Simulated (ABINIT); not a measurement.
# SiC (Moissanite): one start, several treatments of the self-energy, part 3 of 3

Wanted: the gap of SiC (Moissanite) under several approximations, with cost.

ABINIT 10.8.3.22 (patched build); LDA and many-body steps on it, plane waves. Known limits of the many-body steps: not at the basis limit; coarse k mesh.

So far. Step 10 (One-shot Hartree-Fock): Against G0W0 in ABINIT (3×3×2 mesh, 65 bands, screening to 152.4 eV, Godby-Needs plasmon pole), the gap moves by +6.311 eV. Step 12 (G0W0, contour deformation): Against G0W0 in ABINIT (3×3×2 mesh, 65 bands, screening to 152.4 eV, Godby-Needs plasmon pole), the gap moves by +0.047 eV.

## Step 14: G0W0, analytic continuation

This step: G0W0 on LDA, plane waves, norm-conserving pseudopotentials.

run.abi

```
acell 3*1.0 Angstrom
rprim 
  3.075999999976 0.000000000005 0.000000000000
  -1.537999999993 2.663894142018 0.000000000000
  0.000000000000 0.000000000000 5.048000000000
ntypat 2
znucl 14 6
natom 4
typat 1 1 2 2
xred 
  0.333333333333 0.666666666667 0.000000000000
  0.666666666667 0.333333333333 0.500000000000
  0.333333333333 0.666666666667 0.385000000000
  0.666666666667 0.333333333333 0.885000000000
pp_dirpath "pseudos"
pseudos "Si.upf, C.upf"
ecut 37
ngkpt 3 3 2
nshiftk 1
shiftk 0 0 0
kptopt 1
chksymbreak 0
istwfk *1
occopt 1
irdwfk 1
optdriver 4
nband 65
gwcalctyp 1
ecutsigx 37
symsigma 1
nkptgw 3
kptgw 
  0.0000000000 0.0000000000 0.0000000000
  0.3333333333 0.3333333333 0.0000000000
  0.3333333333 0.0000000000 0.0000000000
bdgw 
  6 10
  7 10
  7 10
ecuteps 5.6
irdscr 1
nomegasi 12
omegasimax 25 eV
indata_prefix "in"
outdata_prefix "out"
tmpdata_prefix "tmp"
```

The run is started by

```sh
$ abinit run.abi > log
```

Numbers of over 12 decimals in the logs are rounded to 6 here.

Output:

```text
.Version 10.8.3.22 of ABINIT. v10.8.2 released Aug 2026.

 Symmetries : space group P6_3 m c (#186); Bravais hP (primitive hexag.)
[... echo of the input left out ...]
== DATASET  1 ==================================================================
-   mpi_nproc: 1, omp_nthreads: -1 (-1 if OMP is not activated)

--- !DatasetInfo
iteration_state: {dtset: 1, }
dimensions: {natom: 4, nkpt: 6, mband: 65, nsppol: 1, nspinor: 1, nspden: 1, mpw: 3018, }
cutoff_energies: {ecut:  37.0, pawecutdg:  -1.0, }
[...]
Band     E0 <VxcDFT>   SigX SigC(E0)      Z dSigC/dE  Sig(E)    E-E0       E
[...]
10   3.655 -11.492  -6.132  -4.364   0.805  -0.242 -10.694   0.799   4.454
       10   0.000   0.000   0.000  -0.034  -0.018  -0.028  -0.049  -0.049  -0.049

== END DATASET(S) ==============================================================
================================================================================

 -outvars: echo values of variables after computation  --------
           etotal      0.0000000000E+00
            nband          65
             nkpt           6
          spgroup         186
 [... the other variables as echoed above ...]

 Calculation completed.
```

Run time: 10 s. Hardware: 1 MPI rank of Arm Neoverse V2, shared host; peak memory 0.22 GiB.

Numbers from this step:

```
G0W0 gap on the points computed              : 2.825 eV
starting gap on the mesh                     : 2.222 eV
k of the valence top                         : 0, 0, 0
k of the conduction bottom                   : 0.3333, 0.3333, 0
least direct G0W0 gap on the computed points : 5.26 eV
```

Against G0W0 in ABINIT (3×3×2 mesh, 65 bands, screening to 152.4 eV, Godby-Needs plasmon pole), the gap moves by −0.007 eV.

## Step 15: The runs together

Times are wall times on 1 MPI rank of Arm Neoverse V2, shared host, good to a factor of about two. A run's time includes the screening step that it read.

| run | mesh | bands | screening cutoff (eV) | DFT gap (eV) | gap on the mesh (eV) | direct (eV) | ε∞ used | time |
| --- | --- | --- | --- | --- | --- | --- | --- | --- |
| G0W0, Godby-Needs plasmon pole | 3×3×2 | 65 | 152.4 | 2.222 | 2.832 | 5.242 | 8.80 | 18 s |
| G0W0, Hybertsen-Louie plasmon pole | 3×3×2 | 65 | 152.4 | 2.222 | 2.821 | 5.279 | 8.80 | 18 s |
| G0W0, von der Linden-Horsch plasmon pole | 3×3×2 | 65 | 152.4 | 2.222 | 2.770 | 5.226 | 8.80 | 14 s |
| G0W0, Engel-Farid plasmon pole | 3×3×2 | 65 | 152.4 | 2.222 | 2.868 | 5.293 | 8.80 | 14 s |
| one-shot SEX | 3×3×2 | 65 | 152.4 | 2.222 | 0.972 | 4.083 | 8.80 | 11 s |
| one-shot COHSEX | 3×3×2 | 65 | 152.4 | 2.222 | 3.854 | 6.228 | 8.80 | 11 s |
| one-shot Hartree-Fock | 3×3×2 | - | - | 2.222 | 9.143 | 12.359 | - | 1.9 s |
| G0W0, contour deformation | 3×3×2 | 65 | 152.4 | 2.222 | 2.879 | 5.277 | 8.82 | 18 s |
| G0W0, analytic continuation | 3×3×2 | 65 | 152.4 | 2.222 | 2.825 | 5.260 | 8.80 | 27 s |

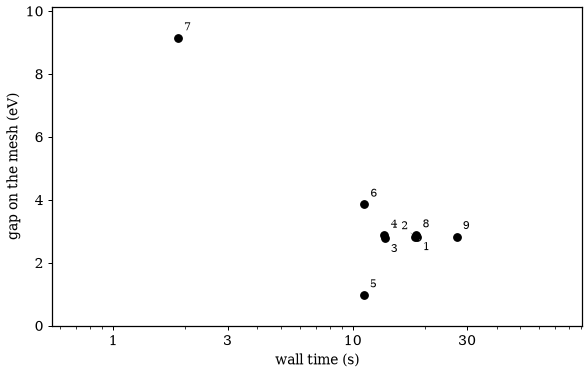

Result against wall time. Points are numbered: 1 G0W0, Godby-Needs plasmon ; 2 G0W0, Hybertsen-Louie plas; 3 G0W0, von der Linden-Horsc; 4 G0W0, Engel-Farid plasmon ; 5 one-shot SEX; 6 one-shot COHSEX; 7 one-shot Hartree-Fock; 8 G0W0, contour deformation; 9 G0W0, analytic continuatio.

## Step 16: Summary of results

```
G0W0, Godby-Needs plasmon pole           : 2.832 eV
G0W0, Hybertsen-Louie plasmon pole       : 2.821 eV
G0W0, von der Linden-Horsch plasmon pole : 2.770 eV
G0W0, Engel-Farid plasmon pole           : 2.868 eV
one-shot SEX                             : 0.972 eV
one-shot COHSEX                          : 3.854 eV
one-shot Hartree-Fock                    : 9.143 eV
G0W0, contour deformation                : 2.879 eV
G0W0, analytic continuation              : 2.825 eV
known limits                             : not at the basis limit; coarse k mesh
```

In words: G0W0, Hybertsen-Louie plasmon pole: −0.011 eV against G0W0, Godby-Needs plasmon pole. G0W0, von der Linden-Horsch plasmon pole: −0.062 eV against G0W0, Godby-Needs plasmon pole. G0W0, Engel-Farid plasmon pole: +0.036 eV against G0W0, Godby-Needs plasmon pole. One-shot SEX: −1.860 eV against G0W0, Godby-Needs plasmon pole. One-shot COHSEX: +1.022 eV against G0W0, Godby-Needs plasmon pole. One-shot Hartree-Fock: +6.311 eV against G0W0, Godby-Needs plasmon pole. G0W0, contour deformation: +0.047 eV against G0W0, Godby-Needs plasmon pole. G0W0, analytic continuation: −0.007 eV against G0W0, Godby-Needs plasmon pole. Bare exchange alone opens the gap to 9.14 eV; against G0W0, correlation takes back 6.31 eV. Static COHSEX lies above G0W0: it lacks the factor Z and overstates the Coulomb hole of the filled states. Against experiment, by G0W0, Godby-Needs plasmon pole: the gap of 2.83 eV lies −0.50 eV from the measured 3.33 eV (kind not stated, quoted 2020). These are gaps on the mesh, at modest bands and cutoff. The calculation has static nuclei and no excitons; a measured gap holds zero-point and thermal motion, which mostly lowers it. Bands and cutoff are finite, so the gap is not at the basis limit. The miss can reach some tenths of an eV and take either sign; the mesh is an error of its own. In the G0W0 runs levels were corrected at 3 k points alone, so a gap called «on the mesh» is the least over those, and an edge elsewhere would be missed. The 3×3×2 mesh is coarse for this cell, which bears on the long-range parts of exchange and screening.

[Paths, hosts, dates, memory and timing lines, banners, echoed tables and standing remarks are left out of the program output.]

[Logs are printed without paths, hosts, clocks, repeated set-up lines and the standing remarks that a program may print on its own settings, such as how far it seeks lower states.]

[Runs of the session that timed out or met a known fault of the program may be left out.]

[Hosts, paths, dates, database ids (printed as entryN), source tags and the programs' standing remarks are cut or masked in the printed files.]

[G0W0 gaps are taken among the corrected bands and points alone; a level outside them can change the order at an edge.]

[Where the unnamed code stands beside ABINIT at settings called matched, ABINIT's density can come from a denser mesh and the files from another edition; pairs whose starting gaps differed by over 0.03 eV were left out, so agreement reads better than it is.]
